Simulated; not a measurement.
**Geometry relaxation of Cu3Sn (part 1 of 2)**

The run: geometry relaxation of Cu3Sn (4 atoms in the cell). Method and program: DFT PBEsol, scalar-relativistic, plane waves, PAW, no spin polarisation.

The structure derives from a Materials Project entry. It belongs to a series of runs on one base structure; here: relaxed at 15 GPa. Figures and captions count atoms from 1; the log counts them from 0 in places.

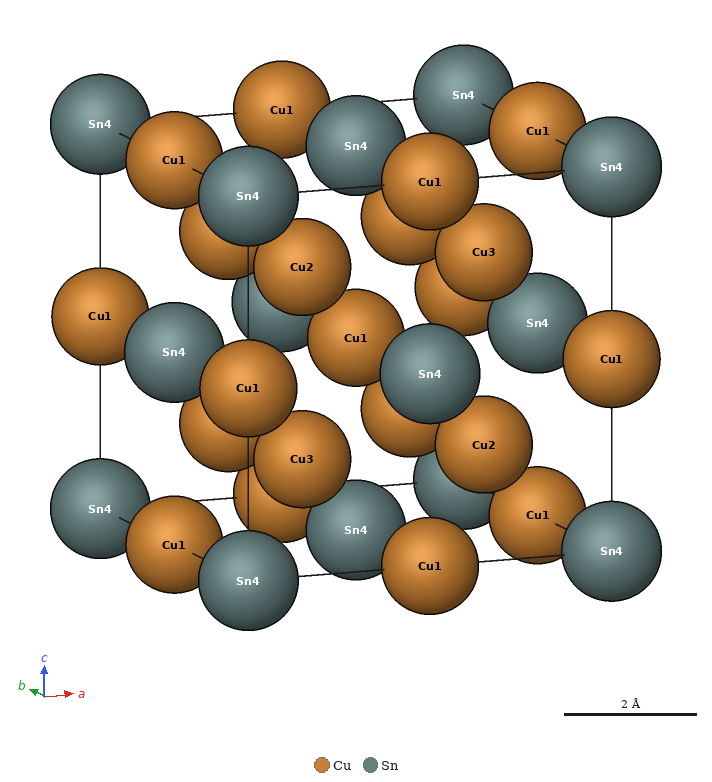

**Figure 1.** The input geometry (spheres-only view of the cell 4 times as large as that of the calculation, set on its symmetry axes, seen slightly off an axis; atoms are numbered from 1 in the order of the input).

Key numbers

- outcome: converged
- space group (tolerance 0.01 Å): Fm-3m (225)
- electrons treated: 71
- free energy: −25715.7177 eV
- Fermi energy: 18.836 eV
- gap on the k-point mesh: none (metallic)
- pressure: 15.00 GPa
- final volume: 50.64 Å³
- largest force (length of the vector) at the end: under 0.001 eV/Å
- final cell: a = 4.153 Å, b = 4.153 Å, c = 4.153 Å, α = 60.00°, β = 60.00°, γ = 60.00°
- hardware: 1 thread of Intel Xeon (Sapphire Rapids), 192 GiB of memory available, shared host
- wall time: 74 s
- peak memory: 0.49 GiB

Remarks

Results for this metal are sensitive to the k-point mesh. The cell was relaxed to the target pressure of the input; what is minimised is then the enthalpy E + pV.

Input file
```yaml
crystal:
  lattice:
    - [0.0, 2.9734992239, 2.9734992239]
    - [2.9734992239, 0.0, 2.9734992239]
    - [2.9734992239, 2.9734992239, 0.0]
  atoms:
    - { symbol: Cu, position: [0.5, 0.5, 0.5] }
    - { symbol: Cu, position: [0.75, 0.75, 0.75] }
    - { symbol: Cu, position: [0.25, 0.25, 0.25] }
    - { symbol: Sn, position: [0.0, 0.0, 0.0] }
basis:
  ecutwfc: 420
kpoints:
  mp_grid: { grid: [12, 12, 12] }
hamiltonian:
  xc: pbesol
scf:
  occupations: { method: fermi_dirac, width: 0.15 }
output:
  forces: true
  stress: true
  eigenvalues: true
  write_density: true
  write_potential: true
  elf: true
  volumetric_format: npy
relax:
  adjacent_minimum: "off"
  f_tol: 0.001
  max_steps: 60
  cell: { stress_tol: 0.02, p_target: 15.0 }
```

Run as:
```bash
dft run input.yaml --threads 1 --pin off --max-ram 3072MiB --backend cpu --events-out ev --progress --plain --runs-dir out
```

Output
```
band count auto-derived: 44 (N_el = 71.0; filled up to band 36; 43 by the electrons, moments and atoms)
Engine: dft, x86_64-unknown-linux-gnu
Pseudopotentials: kind: paw
Pseudopotential: Cu, paw, valence charge 19, recommended cutoff 420 eV (normal), Cu.paw
Pseudopotential: Sn, paw, valence charge 14, recommended cutoff 420 eV (normal), Sn.paw
Functional definition: PBEsol
  exchange = pbesol_x
  correlation = pbesol_c
Crystal: 4 atoms, lattice volume = 52.582 Å³
Basis set: ecut = 420 eV, 965 PW (Γ), exchange–correlation on 60×60×60 points (8 copies of the dense FFT grid, shifted against one another)
Bands: 44, of which v1, the nominal top of the filled ones, is band 36 counted from 1 (35 counted from 0)
Symmetry: 48 space group operations
Space group: Fm-3m (ITA 225), of the structure as read, at distance tolerance 3.7e-5 Å
k-points: 72 of 1728
Non-local potential: Cu, projectors of the file, l = 0: 3, l = 1: 2, l = 2: 3, l = 3: 1
Non-local potential: Sn, projectors of the file, l = 0: 2, l = 1: 2, l = 2: 2, l = 3: 2
PAW form: soft (Blöchl's): semilocal exchange-correlation on the pseudo side does not see the compensation charge
PAW frozen core: Cu, regenerated for the run's functional, and the local potential with it (the file was generated under x = pbe(κ = 0.804, μ = 0.2195149727645171), c = pbe(β = 0.06672455060314922))
PAW frozen core: Sn, regenerated for the run's functional, and the local potential with it (the file was generated under x = pbe(κ = 0.804, μ = 0.2195149727645171), c = pbe(β = 0.06672455060314922))
PAW one-centre angular grid: Cu, 590 points (default); XC on 64 Gauss nodes
PAW one-centre angular grid: Sn, 590 points (default); XC on 64 Gauss nodes
Initial density: superposition of atomic densities (neutral atoms: chi_scale 0, normalization atom), corrected by the library's trained network
Initial wavefunctions: pseudopotential atomic-orbital guess
Functional: x = pbesol(κ = 0.804, μ = 0.12345679012345678), c = pbesol(β = 0.046)
SCF iter   1: F=—  HF=-25715.872914 eV  |F-HF|=—  |Δ(HF+E_count)|=         —  Δρ=1.57e-2  dr2=7.09e-2  ethr=1.77e-3  ⟨swp⟩=6.3  Hψ=11624  notcnv=0  defer=20
preconditioner: auto → Kerker (q_TF=auto, 2.868 Å⁻¹)  [metal: Δε(μ)=0.099 eV  Ē_g=14.212 eV  σ=0.150 eV  W_gap=0.16  n_scr=14 (ndim 8)  ℏωp=35.1 eV  f_vac=0.000  D(μ)=0.81/eV (n_scr^D=0)]
SCF iter   2: F=—  HF=-25715.857462 eV  |F-HF|=—  |Δ(HF+E_count)|=   1.55e-2  Δρ=2.08e-3  dr2=1.50e-3  ethr=9.99e-5  ⟨swp⟩=2.0  Hψ=5250  notcnv=0  defer=32
SCF iter   3: F=—  HF=-25715.856463 eV  |F-HF|=—  |Δ(HF+E_count)|=   9.99e-4  Δρ=1.97e-3  dr2=1.58e-3  ethr=2.12e-6  ⟨swp⟩=2.0  Hψ=5080  notcnv=0  defer=32
SCF iter   4: F=—  HF=-25715.855945 eV  |F-HF|=—  |Δ(HF+E_count)|=   5.18e-4  Δρ=2.69e-4  dr2=4.25e-5  ethr=2.12e-6  ⟨swp⟩=2.2  Hψ=3933  notcnv=0  defer=32
SCF iter   5: F=—  HF=-25715.855986 eV  |F-HF|=—  |Δ(HF+E_count)|=   4.19e-5  Δρ=1.18e-4  dr2=1.05e-5  ethr=5.98e-8  ⟨swp⟩=2.0  Hψ=4504  notcnv=0  defer=32
SCF iter   6: F=—  HF=-25715.855984 eV  |F-HF|=—  |Δ(HF+E_count)|=   2.18e-6  Δρ=1.19e-4  dr2=4.81e-6  ethr=1.48e-8  ⟨swp⟩=2.2  Hψ=4819  notcnv=0  defer=32
SCF iter   7: F=—  HF=-25715.855983 eV  |F-HF|=—  |Δ(HF+E_count)|=   1.10e-6  Δρ=2.39e-5  dr2=4.07e-7  ethr=6.77e-9  ⟨swp⟩=2.0  Hψ=4862  notcnv=0  defer=32
SCF iter   8: F=-25715.855983 eV  HF=-25715.855983 eV  |F-HF|=3.89e-8  |Δ(HF+E_count)|=   2.89e-8  Δρ=6.82e-6  dr2=4.17e-8  ethr=1.41e-10  ⟨swp⟩=11.2  Hψ=21413  notcnv=0
SCF 1 converged in 8 iterations: F = -25715.855983 eV  dr2 = 4.17e-8
  greatest PAW one-centre occupation: 1.000 electrons in one spin orbital (limit 2), on the Cu atom at site 0 (counted from 0), in its partial waves of l = 0
relax step   1: F+E_penalty+E_count = -25715.85598310 eV  Δ(F+E_penalty+E_count) = +0.000e0 eV  max|allowed force component| = 2.891e-18 eV/Å  Δτ_max = 0.0000 Å  P = +8.015 GPa  Ω = 52.582 Å³  (8 SCF iters, dr2 threshold 1.00e-7 eV, accepted)
Crystal: 4 atoms, lattice volume = 50.558 Å³
Initial density: handed on by an earlier stage of this run
Initial wavefunctions: those handed on with the density
iter 1 solved again at ethr=7.43e-5 eV; its pass at ethr=3.10e-3 eV (dr2=5.27e-2 eV) is discarded
SCF iter   1: F=—  HF=-25715.723398 eV  |F-HF|=—  |Δ(HF+E_count)|=         —  Δρ=1.24e-2  dr2=5.31e-2  ethr=7.43e-5  ⟨swp⟩=1.4  Hψ=13794  notcnv=0
preconditioner: auto → Kerker (q_TF=auto, 2.887 Å⁻¹)  [metal: Δε(μ)=0.134 eV  Ē_g=14.550 eV  σ=0.150 eV  W_gap=0.22  n_scr=14 (ndim 8)  ℏωp=35.8 eV  f_vac=0.000  D(μ)=0.77/eV (n_scr^D=0)]
SCF iter   2: F=—  HF=-25715.714057 eV  |F-HF|=—  |Δ(HF+E_count)|=   9.34e-3  Δρ=2.63e-3  dr2=3.55e-3  ethr=7.43e-5  ⟨swp⟩=2.0  Hψ=4051  notcnv=0
SCF iter   3: F=—  HF=-25715.712470 eV  |F-HF|=—  |Δ(HF+E_count)|=   1.59e-3  Δρ=1.96e-3  dr2=1.94e-3  ethr=5.00e-6  ⟨swp⟩=2.0  Hψ=4192  notcnv=0
SCF iter   4: F=—  HF=-25715.712145 eV  |F-HF|=—  |Δ(HF+E_count)|=   3.25e-4  Δρ=5.10e-4  dr2=6.69e-5  ethr=2.74e-6  ⟨swp⟩=2.0  Hψ=4154  notcnv=0
SCF iter   5: F=—  HF=-25715.712234 eV  |F-HF|=—  |Δ(HF+E_count)|=   8.92e-5  Δρ=2.16e-4  dr2=1.44e-5  ethr=9.42e-8  ⟨swp⟩=2.0  Hψ=5714  notcnv=0
SCF iter   6: F=—  HF=-25715.712230 eV  |F-HF|=—  |Δ(HF+E_count)|=   4.08e-6  Δρ=5.30e-5  dr2=1.41e-6  ethr=2.03e-8  ⟨swp⟩=2.0  Hψ=5049  notcnv=0
SCF iter   7: F=-25715.712231 eV  HF=-25715.712231 eV  |F-HF|=7.62e-8  |Δ(HF+E_count)|=   3.46e-7  Δρ=1.21e-5  dr2=1.19e-7  ethr=5.63e-10  ⟨swp⟩=9.1  Hψ=22393  notcnv=0
SCF 2 converged in 7 iterations: F = -25715.712231 eV  dr2 = 1.19e-7
relax step   2: F+E_penalty+E_count = -25715.71223060 eV  Δ(F+E_penalty+E_count) = +1.438e-1 eV  max|allowed force component| = 4.279e-17 eV/Å  Δτ_max = 0.0000 Å  P = +15.292 GPa  Ω = 50.558 Å³  energy of the carried Pulay correction = +1.738e-3 eV  (7 SCF iters, dr2 threshold 4.00e-7 eV, accepted)
Crystal: 4 atoms, lattice volume = 50.636 Å³
iter 1 solved again at ethr=1.23e-7 eV; its pass at ethr=3.10e-3 eV (dr2=8.75e-5 eV) is discarded
SCF iter   1: F=—  HF=-25715.719559 eV  |F-HF|=—  |Δ(HF+E_count)|=         —  Δρ=4.84e-4  dr2=8.03e-5  ethr=1.23e-7  ⟨swp⟩=2.1  Hψ=12052  notcnv=0
preconditioner: auto → Kerker (q_TF=auto, 2.886 Å⁻¹)  [metal: Δε(μ)=0.132 eV  Ē_g=14.598 eV  σ=0.150 eV  W_gap=0.22  n_scr=14 (ndim 8)  ℏωp=35.8 eV  f_vac=0.000  D(μ)=0.76/eV (n_scr^D=0)]
SCF iter   2: F=—  HF=-25715.719545 eV  |F-HF|=—  |Δ(HF+E_count)|=   1.39e-5  Δρ=1.00e-4  dr2=4.89e-6  ethr=1.13e-7  ⟨swp⟩=2.0  Hψ=4064  notcnv=0
SCF iter   3: F=—  HF=-25715.719543 eV  |F-HF|=—  |Δ(HF+E_count)|=   2.20e-6  Δρ=7.16e-5  dr2=2.53e-6  ethr=6.89e-9  ⟨swp⟩=2.0  Hψ=4157  notcnv=0
iter 4 did not close the SCF: its close was put off for the readings that it lacked (scf_convergence_deferred on its scf_iter line)
SCF iter   4: F=-25715.719543 eV  HF=-25715.719543 eV  |F-HF|=7.97e-8  |Δ(HF+E_count)|=   3.57e-7  Δρ=1.98e-5  dr2=7.81e-8  ethr=3.56e-9  ⟨swp⟩=2.0  Hψ=4296  notcnv=0
iter 5 did not close the SCF: its close was put off for the readings that it lacked (scf_convergence_deferred on its scf_iter line)
SCF iter   5: F=-25715.719543 eV  HF=-25715.719543 eV  |F-HF|=3.01e-8  |Δ(HF+E_count)|=   1.41e-7  Δρ=8.37e-6  dr2=2.05e-8  ethr=1.10e-10  ⟨swp⟩=2.0  Hψ=5715  notcnv=0
SCF iter   6: F=-25715.719543 eV  HF=-25715.719543 eV  |F-HF|=3.27e-10  |Δ(HF+E_count)|=   6.26e-9  Δρ=1.93e-6  dr2=1.16e-9  ethr=2.89e-11  ⟨swp⟩=5.0  Hψ=18075  notcnv=0
SCF 3 converged in 6 iterations: F = -25715.719543 eV  dr2 = 1.16e-9
relax step   3: F+E_penalty+E_count = -25715.71954288 eV  Δ(F+E_penalty+E_count) = -7.312e-3 eV  max|allowed force component| = 2.197e-17 eV/Å  Δτ_max = 0.0000 Å  P = +14.980 GPa  Ω = 50.636 Å³  energy of the carried Pulay correction = +1.670e-3 eV  (6 SCF iters, dr2 threshold 2.13e-7 eV, accepted)
Crystal: 4 atoms, lattice volume = 50.631 Å³
iter 1 solved again at ethr=5.27e-10 eV; its pass at ethr=3.10e-3 eV (dr2=3.74e-7 eV) is discarded
SCF iter   1: F=—  HF=-25715.719067 eV  |F-HF|=—  |Δ(HF+E_count)|=         —  Δρ=3.21e-5  dr2=3.43e-7  ethr=5.27e-10  ⟨swp⟩=2.1  Hψ=12056  notcnv=0
preconditioner: auto → Kerker (q_TF=auto, 2.886 Å⁻¹)  [metal: Δε(μ)=0.132 eV  Ē_g=14.596 eV  σ=0.150 eV  W_gap=0.22  n_scr=14 (ndim 8)  ℏωp=35.8 eV  f_vac=0.000  D(μ)=0.76/eV (n_scr^D=0)]
SCF iter   2: F=—  HF=-25715.719068 eV  |F-HF|=—  |Δ(HF+E_count)|=   6.50e-7  Δρ=5.69e-6  dr2=1.59e-8  ethr=4.83e-10  ⟨swp⟩=2.0  Hψ=4082  notcnv=0
SCF iter   3: F=—  HF=-25715.719068 eV  |F-HF|=—  |Δ(HF+E_count)|=   7.68e-9  Δρ=4.10e-6  dr2=8.41e-9  ethr=2.24e-11  ⟨swp⟩=2.0  Hψ=4284  notcnv=0
iter 4 did not close the SCF: its close was put off for the readings that it lacked (scf_convergence_deferred on its scf_iter line)
SCF iter   4: F=-25715.719068 eV  HF=-25715.719068 eV  |F-HF|=3.35e-10  |Δ(HF+E_count)|=  6.44e-10  Δρ=1.17e-6  dr2=2.81e-10  ethr=1.18e-11  ⟨swp⟩=2.0  Hψ=4354  notcnv=0
iter 5 did not close the SCF: its close was put off for the readings that it lacked (scf_convergence_deferred on its scf_iter line)
SCF iter   5: F=-25715.719068 eV  HF=-25715.719068 eV  |F-HF|=1.46e-10  |Δ(HF+E_count)|=  6.08e-10  Δρ=5.55e-7  dr2=8.78e-11  ethr=1.00e-12  ⟨swp⟩=2.0  Hψ=4758  notcnv=0
SCF iter   6: F=-25715.719068 eV  HF=-25715.719068 eV  |F-HF|=3.64e-12  |Δ(HF+E_count)|=  1.82e-11  Δρ=1.01e-7  dr2=4.45e-12  ethr=1.00e-12  ⟨swp⟩=4.3  Hψ=13936  notcnv=0
SCF 4 converged in 6 iterations: F = -25715.719068 eV  dr2 = 4.45e-12
relax step   4: F+E_penalty+E_count = -25715.71906798 eV  Δ(F+E_penalty+E_count) = +4.749e-4 eV  max|allowed force component| = 2.284e-17 eV/Å  Δτ_max = 0.0000 Å  P = +15.000 GPa  Ω = 50.631 Å³  energy of the carried Pulay correction = +1.674e-3 eV  (6 SCF iters, accepted)
Initial wavefunctions: pseudopotential atomic-orbital guess (no wavefunctions were taken with the density)
iter 1 solved again at ethr=6.77e-9 eV; its pass at ethr=3.10e-3 eV (dr2=4.81e-6 eV) is discarded
SCF iter   1: F=—  HF=-25715.717239 eV  |F-HF|=—  |Δ(HF+E_count)|=         —  Δρ=9.49e-5  dr2=5.63e-7  ethr=6.77e-9  ⟨swp⟩=4.0  Hψ=21357  notcnv=0
SCF iter   2: F=—  HF=-25715.717240 eV  |F-HF|=—  |Δ(HF+E_count)|=   8.95e-7  Δρ=7.42e-5  dr2=1.38e-6  ethr=7.94e-10  ⟨swp⟩=2.0  Hψ=5716  notcnv=0
SCF iter   3: F=—  HF=-25715.717240 eV  |F-HF|=—  |Δ(HF+E_count)|=   1.31e-8  Δρ=2.80e-5  dr2=1.82e-7  ethr=7.94e-10  ⟨swp⟩=2.4  Hψ=4161  notcnv=0
SCF iter   4: F=—  HF=-25715.717240 eV  |F-HF|=—  |Δ(HF+E_count)|=   6.91e-8  Δρ=2.56e-6  dr2=2.78e-9  ethr=2.56e-10  ⟨swp⟩=2.0  Hψ=4404  notcnv=0
SCF iter   5: F=—  HF=-25715.717240 eV  |F-HF|=—  |Δ(HF+E_count)|=   7.99e-9  Δρ=1.82e-6  dr2=7.26e-10  ethr=3.91e-12  ⟨swp⟩=2.0  Hψ=5716  notcnv=0
SCF iter   6: F=—  HF=-25715.717240 eV  |F-HF|=—  |Δ(HF+E_count)|=  1.49e-10  Δρ=1.38e-6  dr2=5.17e-10  ethr=1.02e-12  ⟨swp⟩=2.0  Hψ=5572  notcnv=0
SCF iter   7: F=—  HF=-25715.717240 eV  |F-HF|=—  |Δ(HF+E_count)|=  1.38e-10  Δρ=2.12e-7  dr2=7.79e-12  ethr=1.00e-12  ⟨swp⟩=2.0  Hψ=4190  notcnv=0
SCF iter   8: F=-25715.717240 eV  HF=-25715.717240 eV  |F-HF|=7.28e-12  |Δ(HF+E_count)|=  3.64e-12  Δρ=4.04e-8  dr2=8.77e-13  ethr=1.00e-12  ⟨swp⟩=5.0  Hψ=12265  notcnv=0
SCF 5 converged in 8 iterations: F = -25715.717240 eV  dr2 = 8.77e-13
relax step   5: F+E_penalty+E_count = -25715.71723972 eV  Δ(F+E_penalty+E_count) = +1.828e-3 eV  max|allowed force component| = 2.689e-17 eV/Å  Δτ_max = 0.0000 Å  P = +15.021 GPa  Ω = 50.631 Å³  stress off target by 2.12e-2 GPa  SCF on the basis re-selected at this cell (its energy is not comparable with the rows above)  (8 SCF iters)
basis re-selected at this cell: Δ(F+E_penalty+E_count) = +1.828e-3 eV, ΔP = +0.021 GPa vs the last step (what re-selecting the basis moved, of the pressure what is left beyond the Pulay correction that the steps carried, after the strain that the cell walked since its last selection, with what the two solves' SCF thresholds leave and, on support functions, any second-order correction that the steps lacked; it is no measure of the basis error at this ecutwfc). This SCF's stress stands 2.12e-2 GPa from its target on what of the cell is left free (relax.cell.stress_tol is 2.00e-2 GPa) and its largest allowed force component is 2.69e-17 eV/Å (relax.f_tol is 1.00e-3 eV/Å): not within both, so this SCF does not close the relaxation
iter 1 solved again at ethr=5.89e-10 eV; its pass at ethr=3.10e-3 eV (dr2=4.18e-7 eV) is discarded
SCF iter   1: F=—  HF=-25715.717732 eV  |F-HF|=—  |Δ(HF+E_count)|=         —  Δρ=3.33e-5  dr2=3.85e-7  ethr=5.89e-10  ⟨swp⟩=2.2  Hψ=12234  notcnv=0
SCF iter   2: F=—  HF=-25715.717733 eV  |F-HF|=—  |Δ(HF+E_count)|=   6.47e-7  Δρ=7.14e-6  dr2=2.62e-8  ethr=5.42e-10  ⟨swp⟩=2.0  Hψ=4034  notcnv=0
SCF iter   3: F=—  HF=-25715.717733 eV  |F-HF|=—  |Δ(HF+E_count)|=   1.15e-8  Δρ=5.12e-6  dr2=1.35e-8  ethr=3.69e-11  ⟨swp⟩=2.0  Hψ=4117  notcnv=0
iter 4 did not close the SCF: its close was put off for the readings that it lacked (scf_convergence_deferred on its scf_iter line)
SCF iter   4: F=-25715.717733 eV  HF=-25715.717733 eV  |F-HF|=2.84e-10  |Δ(HF+E_count)|=   2.15e-9  Δρ=1.38e-6  dr2=4.72e-10  ethr=1.90e-11  ⟨swp⟩=2.0  Hψ=4243  notcnv=0
iter 5 did not close the SCF: its close was put off for the readings that it lacked (scf_convergence_deferred on its scf_iter line)
SCF iter   5: F=-25715.717733 eV  HF=-25715.717733 eV  |F-HF|=1.27e-10  |Δ(HF+E_count)|=  6.48e-10  Δρ=5.52e-7  dr2=9.31e-11  ethr=1.00e-12  ⟨swp⟩=2.0  Hψ=5139  notcnv=0
SCF iter   6: F=-25715.717733 eV  HF=-25715.717733 eV  |F-HF|=0.00e0  |Δ(HF+E_count)|=  2.18e-11  Δρ=1.44e-7  dr2=1.01e-11  ethr=1.00e-12  ⟨swp⟩=4.5  Hψ=13880  notcnv=0
SCF 6 converged in 6 iterations: F = -25715.717733 eV  dr2 = 1.01e-11
relax step   6: F+E_penalty+E_count = -25715.71773273 eV  Δ(F+E_penalty+E_count) = -4.930e-4 eV  max|allowed force component| = 2.082e-17 eV/Å  Δτ_max = 0.0000 Å  P = +15.000 GPa  Ω = 50.636 Å³  energy of the carried Pulay correction = -4.960e-6 eV  (6 SCF iters, dr2 threshold 1.12e-9 eV, accepted)
iter 1 solved again at ethr=6.91e-9 eV; its pass at ethr=3.10e-3 eV (dr2=4.91e-6 eV) is discarded
```
